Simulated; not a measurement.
# Collinear magnetic orders of CrNi2

Aim: find out whether CrNi2 carries moments, and which collinear order costs least.

Main program and level: unnamed code; PBEsol; plane-wave spin-polarised DFT, collinear, default PAW files, self-consistent single point.

### 1. The starting structure

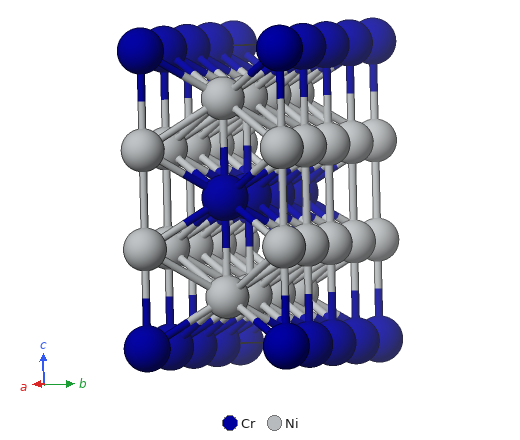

The starting structure, seen from a free direction (chromium blue, nickel light grey). 4×1×1 cells are drawn. This picture shows the conventional cell, with its axes. Some periodic images of atoms are drawn too.

### 2. Run 1 (ferro +++)

A self-consistent run from these starting moments shows which magnetic state they lead to.

All moments start parallel, the simplest order.

Input file input.yaml:

```yaml
crystal:
  lattice:
    - [-1.22427981, 1.76621008, 3.67618988]
    - [1.22427981, -1.76621008, 3.67618988]
    - [1.22427981, 1.76621008, -3.67618988]
  atoms:
    - { symbol: Cr, position: [0.0, 0.0, 0.0], spin: 2.5 }
    - { symbol: Ni, position: [0.66655583, 0.66655583, 0.0], spin: 1.0 }
    - { symbol: Ni, position: [0.33344417, 0.33344417, 0.0], spin: 1.0 }
magnetization:
  spin_polarized: true
kpoints:
  mp_grid: { grid: [16, 16, 16] }
hamiltonian:
  xc: pbesol
scf:
  occupations: { method: fermi_dirac, width: 0.05 }
  lower_state_search: "off"
checkpoint:
  write: ground.run
  compress: false
  write_wavefunctions: false
  write_every: 100000
```

Started as:

```console
$ dft run input.yaml --threads 2 --pin off --max-ram 5120MiB --backend cpu --events-out ev --progress --plain --runs-dir out
```

Numbers of over 12 decimals in the logs are rounded to 6 here.

The log of the run:

```text
basis.fft_grid_basis auto: the FFT boxes are laid along the combinations [[1, 0, 1], [0, 1, 1], [0, 0, 1]] of the cell's own vectors, 3.532, 2.449 and 4.258 Å long. The dense box has 24×18×30 points. Along the cell's own vectors, as sized, it would have 30×30×30, 2.08 times as many. Of the 8 symmetry operations that the crystal satisfies within crystal.symmetry.tolerance (time reversal apart; of a slab, those that ke [...]
Engine: dft, aarch64-unknown-linux-gnu
Pseudopotentials: kind: paw
Pseudopotential: Cr, paw, valence charge 14, recommended cutoff 420 eV (normal), Cr.paw
Pseudopotential: Ni, paw, valence charge 18, recommended cutoff 420 eV (normal), Ni.paw
Functional definition: PBEsol
  exchange = pbesol_x
  correlation = pbesol_c
Crystal: 3 atoms, lattice volume = 31.797 Å³
Basis set: ecut = 420 eV, 605 PW (Γ), FFT grids on a1+a3, a2+a3, a3
Bands: 33, of which v1, the nominal top of the filled ones, is band 25 counted from 1 (24 counted from 0)
Symmetry: 8 space group operations
Space group: Immm (ITA 71), of the structure as read, at distance tolerance 3.2e-5 Å
Magnetic group: BNS 71.533 (UNI 631), of the structure as read, at distance tolerance 3.2e-5 Å
k-points: 621 of 4096
Non-local potential: Cr, projectors of the file, l = 0: 3, l = 1: 2, l = 2: 3, l = 3: 1
Non-local potential: Ni, projectors of the file, l = 0: 3, l = 1: 2, l = 2: 3, l = 3: 1
PAW form: soft (Blöchl's): semilocal exchange-correlation on the pseudo side does not see the compensation charge
PAW frozen core: Cr, regenerated for the run's functional, and the local potential with it (the file was generated under x = pbe(κ = 0.804, μ = 0.219515), c = pbe(β = 0.066725))
PAW frozen core: Ni, regenerated for the run's functional, and the local potential with it (the file was generated under x = pbe(κ = 0.804, μ = 0.219515), c = pbe(β = 0.066725))
PAW one-centre angular grid: Cr, 590 points (default); XC on 64 Gauss nodes
PAW one-centre angular grid: Ni, 590 points (default); XC on 64 Gauss nodes
Initial density: superposition of atomic densities (chi_scale 0.1, normalization cell)
Starting moments: Σ|m| = 4.5 μB on 3 of 3 sites
Initial wavefunctions: pseudopotential atomic-orbital guess
Functional: x = pbesol(κ = 0.804, μ = 0.123457), c = pbesol(β = 0.046)
SCF iter   1: F=—  HF=-14965.497839 eV  |F-HF|=—  |Δ(HF+E_count)|=         —  Δρ=2.82e-1 (↑2.82e-1 ↓2.19e-1)  dr2=6.38e1  dr2_m=7.02e0  M=0.900 μB ∫|m|=0.978 μB  β_m=0.30  ethr=3.10e-3  ⟨swp⟩=4.7  Hψ=132562  notcnv=0
preconditioner: auto → Kerker (q_TF=auto, 2.942 Å⁻¹)  [metal: Δε(μ)=0.001 eV  Ē_g=9.784 eV  σ=0.050 eV  W_gap=0.01  n_scr=10 (ndim 8)  ℏωp=33.6 eV  f_vac=0.000  D(μ)=0.93/eV (n_scr^D=6)]
spin=Collinear: Kerker preconditioning applied to the charge; magnetization (m = ρ↑ − ρ↓) channel mixes plain (no charge-response kernel on spin).
SCF iter   2: F=—  HF=-14960.532678 eV  |F-HF|=—  |Δ(HF+E_count)|=    4.97e0  Δρ=1.71e-1 (↑1.71e-1 ↓1.46e-1)  dr2=1.98e1  dr2_m=6.98e-1  M=2.053 μB ∫|m|=2.130 μB  β_m=0.30  ethr=3.10e-3  ⟨swp⟩=3.7  Hψ=95382  notcnv=0  defer=2471
SCF iter   3: F=—  HF=-14959.830041 eV  |F-HF|=—  |Δ(HF+E_count)|=   7.03e-1  Δρ=1.24e-1 (↑1.24e-1 ↓1.12e-1)  dr2=1.19e1  dr2_m=2.03e0  M=1.002 μB ∫|m|=1.119 μB  β_m=0.30  ethr=3.10e-3  ⟨swp⟩=3.1  Hψ=92371  notcnv=0  defer=1759
SCF iter   4: F=—  HF=-14959.306418 eV  |F-HF|=—  |Δ(HF+E_count)|=   5.24e-1  Δρ=8.24e-2 (↑8.24e-2 ↓7.84e-2)  dr2=5.99e0  dr2_m=3.86e-1  M=1.429 μB ∫|m|=1.540 μB  β_m=0.30  ethr=3.10e-3  ⟨swp⟩=2.5  Hψ=77143  notcnv=0  defer=2024
SCF iter   5: F=—  HF=-14960.217227 eV  |F-HF|=—  |Δ(HF+E_count)|=   9.11e-1  Δρ=1.25e-1 (↑1.25e-1 ↓1.14e-1)  dr2=1.54e1  dr2_m=1.05e0  M=0.742 μB ∫|m|=0.848 μB  β_m=0.30  ethr=3.10e-3  ⟨swp⟩=3.2  Hψ=79864  notcnv=0  defer=1889
SCF iter   6: F=—  HF=-14959.172661 eV  |F-HF|=—  |Δ(HF+E_count)|=    1.04e0  Δρ=3.50e-2 (↑3.48e-2 ↓3.50e-2)  dr2=3.07e-2  dr2_m=3.48e-1  M=0.863 μB ∫|m|=0.976 μB  β_m=0.30  ethr=3.10e-3  ⟨swp⟩=2.1  Hψ=60123  notcnv=0  defer=2038
SCF iter   7: F=—  HF=-14959.200523 eV  |F-HF|=—  |Δ(HF+E_count)|=   2.79e-2  Δρ=2.95e-2 (↑2.85e-2 ↓2.95e-2)  dr2=1.01e-2  dr2_m=2.43e-1  M=0.767 μB ∫|m|=0.877 μB  β_m=0.30  ethr=6.15e-5  ⟨swp⟩=1.8  Hψ=48977  notcnv=0  defer=1877
SCF iter   8: F=—  HF=-14959.220859 eV  |F-HF|=—  |Δ(HF+E_count)|=   2.03e-2  Δρ=2.53e-2 (↑2.53e-2 ↓2.47e-2)  dr2=4.54e-2  dr2_m=1.72e-1  M=0.688 μB ∫|m|=0.791 μB  β_m=0.30  ethr=2.03e-5  ⟨swp⟩=2.0  Hψ=71698  notcnv=0  defer=1877
Mixer restart at iter 8: flushing history
spin-set hold released at iteration 8 (site moments contracting): the magnetisation degrees of freedom join the quasi-Newton model from the next iteration; the mixer history was flushed
SCF iter   9: F=—  HF=-14959.237632 eV  |F-HF|=—  |Δ(HF+E_count)|=   1.68e-2  Δρ=2.16e-2 (↑2.16e-2 ↓1.92e-2)  dr2=2.14e-2  dr2_m=1.15e-1  M=0.630 μB ∫|m|=0.730 μB  β_m=0.65  ethr=2.03e-5  ⟨swp⟩=2.0  Hψ=61607  notcnv=0  defer=1877
[...]
SCF iter  16: F=—  HF=-14959.288358 eV  |F-HF|=—  |Δ(HF+E_count)|=   1.53e-4  Δρ=6.86e-4 (↑5.46e-4 ↓6.86e-4)  dr2=4.66e-4  dr2_m=2.21e-6  M=0.003 μB ∫|m|=0.005 μB  β_m=0.95  ethr=2.99e-8  ⟨swp⟩=2.3  Hψ=72697  notcnv=0  defer=1413
SCF iter  17: F=—  HF=-14959.288336 eV  |F-HF|=—  |Δ(HF+E_count)|=   2.13e-5  Δρ=6.96e-5 (↑6.89e-5 ↓6.96e-5)  dr2=3.35e-6  dr2_m=5.41e-7  M=-0.002 μB ∫|m|=0.003 μB  β_m=0.86  ethr=2.99e-8  ⟨swp⟩=2.0  Hψ=56818  notcnv=0  defer=1409
SCF iter  18: F=—  HF=-14959.288336 eV  |F-HF|=—  |Δ(HF+E_count)|=   1.96e-7  Δρ=3.29e-5 (↑3.29e-5 ↓2.17e-5)  dr2=6.68e-7  dr2_m=3.31e-8  M=-0.001 μB ∫|m|=0.001 μB  β_m=0.86  ethr=6.70e-9  ⟨swp⟩=2.0  Hψ=47143  notcnv=0  defer=1409
iter 19 did not close the SCF: its close was put off for a magnetic moment that had not settled (scf_convergence_deferred on its scf_iter line)
SCF iter  19: F=-14959.288336 eV  HF=-14959.288336 eV  |F-HF|=6.16e-9  |Δ(HF+E_count)|=   7.39e-9  Δρ=8.44e-6 (↑8.44e-6 ↓3.07e-6)  dr2=9.53e-9  dr2_m=7.82e-9  M=-0.000 μB ∫|m|=0.000 μB  β_m=0.93  ethr=2.00e-10  ⟨swp⟩=2.0  Hψ=106356  notcnv=0
iter 20 did not close the SCF: its close was put off for a magnetic moment that had not settled (scf_convergence_deferred on its scf_iter line)
SCF iter  20: F=-14959.288336 eV  HF=-14959.288336 eV  |F-HF|=6.72e-9  |Δ(HF+E_count)|=   7.46e-9  Δρ=4.52e-6 (↑1.97e-6 ↓4.52e-6)  dr2=7.71e-9  dr2_m=1.15e-9  M=-0.000 μB ∫|m|=0.000 μB  β_m=0.97  ethr=1.91e-11  ⟨swp⟩=1.5  Hψ=113525  notcnv=0
iter 21 did not close the SCF: its close was put off for a magnetic moment that had not settled (scf_convergence_deferred on its scf_iter line)
SCF iter  21: F=-14959.288336 eV  HF=-14959.288336 eV  |F-HF|=5.38e-10  |Δ(HF+E_count)|=  7.66e-10  Δρ=1.50e-6 (↑1.50e-6 ↓7.14e-7)  dr2=6.04e-10  dr2_m=1.75e-10  M=-0.000 μB ∫|m|=0.000 μB  β_m=0.87  ethr=1.54e-11  ⟨swp⟩=1.1  Hψ=92948  notcnv=0
SCF iter  22: F=-14959.288336 eV  HF=-14959.288336 eV  |F-HF|=5.38e-10  |Δ(HF+E_count)|=  1.60e-10  Δρ=1.15e-6 (↑1.15e-6 ↓6.78e-7)  dr2=5.06e-10  dr2_m=3.74e-11  M=-0.000 μB ∫|m|=0.000 μB  ethr=1.21e-12  ⟨swp⟩=2.0  Hψ=109778  notcnv=0
WARN: the starting moments were not kept: the SCF closed with an absolute magnetisation of 2.0e-5 μB, where they sum to 4.5 μB in size (3 sites). That is at most 0.1 of that sum. Measured as dr2_m measures the in/out step, that magnetisation stands 2.6e-10 eV from none, at or under the dr2_threshold of 1.0e-7 eV: it is no larger than a step whose dr2_m would equal this threshold. The system may hold no moment; this S [...]
SCF 1 converged in 22 iterations: F = -14959.288336 eV  dr2 = 5.06e-10
  greatest PAW one-centre occupation: 1.001 electrons in one spin orbital (limit 2), on the Ni atom at site 2 (counted from 0), in its partial waves of l = 1
SCF converged after 22 iterations
Magnetization: -0.0000 μB (25.0000 up, 25.0000 down)
Absolute magnetization: 0.0000 μB (∫|ρ↑−ρ↓|, with the PAW one-centre terms)
Spin contamination: 0.0000 ħ² per cell (⟨S²⟩ above its minimum at these occupations)
Per-site moments (μB) at R_I (Å): [(-1.0094420653062613e-5, 1.010031), (-4.069618079518403e-6, 1.010031), (-4.069618079817145e-6, 1.010031)]
Free energy (F): -14959.288336 eV
Harris-Foulkes:  -14959.288336 eV  (|F-HF|=5.38e-10)
Internal energy: -14959.264400 eV  (E = F + TS)
E sigma→0 (E₀):  -14959.276368 eV
Entropy (-TS):   -0.023937 eV (-7.979 meV/atom)
Fermi energy:    19.625240 eV
--- Per-component energies (eV) ---
  E_band       = -666.909806
  E_kinetic    = 911.352167
  E_local      = -7989.491616  (includes V_loc(G=0)·N_el)
  E_nonlocal   = 1347.117001
  E_hartree    = 3370.281354
  E_xc         = -310.065593
  E_vxc        = -399.555036  (∫ρ·V_xc dr)
  E_paw        = -4352.017267  (= ΣΔE_a)
  E_vpaw       = -1276.893863  (= ΣTr[D̂ρ^β])
  E_aug_tail   = 0.001440  (compensation charges beyond the density's cutoff)
  E_ewald      = -7936.996463
  E_core_change = 0.554577  (= ΣΔE_core)
  E_smearing   = -0.023937  (= −TS)
  E_closure    = 0.000000  (closes the sum)
  Σ components = -14959.288336   (vs F -14959.288336, Δ=0.00e0)
```

The job ended after 64 s (2 threads of Arm Neoverse V2, shared host; peak memory 1.1 GiB; 2.1 min of CPU time).

The site moment vanishes on all atoms.

The run ends non-magnetic by the rule used here (no moment over 0.15 μB; the largest is 0.000).

### 3. Order 2, typed as antiferro q=(0,1/2,1/2) +−+−−+

Wavevectors q are in fractions of the reciprocal vectors of the first cell as typed.

Now an order with opposed moments, at the same cutoff and smearing.

This order needs a doubled cell of 6 atoms.

input.yaml, the sections that differ from step 2:

```yaml
crystal:
  lattice:
    - [-1.22427981, 1.76621008, 3.67618988]
    - [2.44855962, -3.53242016, 7.35237976]
    - [2.44855962, 0.0, 0.0]
  atoms:
    - { symbol: Cr, position: [0.0, 0.0, 0.0], spin: 2.5 }
    - { symbol: Cr, position: [0.0, 0.5, 0.0], spin: -2.5 }
    - { symbol: Ni, position: [0.66655583, 0.333277915, 0.0], spin: 1.0 }
    - { symbol: Ni, position: [0.66655583, 0.833277915, 0.0], spin: -1.0 }
    - { symbol: Ni, position: [0.33344417, 0.166722085, 0.0], spin: -1.0 }
    - { symbol: Ni, position: [0.33344417, 0.666722085, 0.0], spin: 1.0 }
kpoints:
  mp_grid: { grid: [16, 8, 16] }
# magnetization, hamiltonian, scf, checkpoint: as in step 2
```

The log of the run:

```text
[...]
Crystal: 6 atoms, lattice volume = 63.593 Å³
Basis set: ecut = 420 eV, 1219 PW (Γ)
Bands: 66, of which v1, the nominal top of the filled ones, is band 50 counted from 1 (49 counted from 0)
Symmetry: 4 space group operations
[...]
k-points: 554 of 2048
[...]
Starting moments: Σ|m| = 9 μB on 6 of 6 sites
Starting magnetic order: antiferromagnet; a translation exchanges its spin sublattices: spin-degenerate at every k-point
[...]
SCF iter   1: F=—  HF=-29931.271493 eV  |F-HF|=—  |Δ(HF+E_count)|=         —  Δρ=2.46e-1 (↑2.46e-1 ↓2.46e-1)  dr2=1.27e2  dr2_m=1.23e1  M=0.000 μB ∫|m|=2.497 μB  β_m=0.30  ethr=3.10e-3  ⟨swp⟩=4.0  Hψ=107815  notcnv=0  defer=836
[...]
SCF iter  22: F=-29918.576673 eV  HF=-29918.576673 eV  |F-HF|=8.21e-9  |Δ(HF+E_count)|=   1.03e-9  Δρ=1.76e-6 (↑1.76e-6 ↓1.76e-6)  dr2=8.35e-9  dr2_m=1.58e-11  M=0.000 μB ∫|m|=0.000 μB  ethr=8.44e-12  ⟨swp⟩=1.0  Hψ=89659  notcnv=0
[...]
SCF 1 converged in 22 iterations: F = -29918.576673 eV  dr2 = 8.35e-9
[...]
SCF converged after 22 iterations
Magnetization: 0.0000 μB (50.0000 up, 50.0000 down)
Absolute magnetization: 0.0000 μB (∫|ρ↑−ρ↓|, with the PAW one-centre terms)
[...]
Per-site moments (μB) at R_I (Å): [(-4.5378590358203115e-6, 1.010031), (4.5378590358203115e-6, 1.010031), (-1.3270778202458767e-6, 1.010031), (1.3270778202458771e-6, 1.010031), (1.3270778202325e-6, 1.010031), (-1.3270778202324997e-6, 1.010031)]
Free energy (F): -29918.576673 eV
[...]
Internal energy: -29918.528799 eV  (E = F + TS)
E sigma→0 (E₀):  -29918.552736 eV
Entropy (-TS):   -0.047874 eV (-7.979 meV/atom)
Fermi energy:    19.625252 eV
[...]
```

It took 2.1 min on 2 threads; peak memory 2.4 GiB.

The site moment vanishes on all atoms.

The run ends non-magnetic by the rule used here (no moment over 0.15 μB; the largest is 0.000).

### 4. Summary of results

| Item | Value |
| --- | --- |
| lowest state found | non-magnetic |
| starts that kept a moment | 0 of 2 |

None of the 2 starts keeps a moment, so these runs find no magnetism at this level; orders in larger cells may still exist. The runs' energies spread over under 0.001 meV an atom.

Caveats: Only free energies at a smearing of 0.05 eV are compared; with states at the Fermi level the differences shift at zero width. Only 1 distinct collinear end states were compared; further patterns, canted and longer-period orders are not in the ranking. The cell is a computed entry of a database, at its computed volume; whether it is the phase that this substance takes at low temperature was not checked, so the results belong to this structure alone. The program's own search for lower states was off in the run that this rests on.

[Logs and program files are shortened in this print: banners, set-up blocks, solver, clock and traceback lines can be left out without a mark of their own.]

[Logs are printed without paths, hosts, clocks, repeated set-up lines and the standing remarks that a program may print on its own settings, such as how far it seeks lower states.]

[Hosts, paths, dates, database ids (printed as entryN), source tags and the programs' standing remarks are cut or masked in the printed files.]

[Where a cell is said to come from a database of computed structures, the database is the Materials Project.]
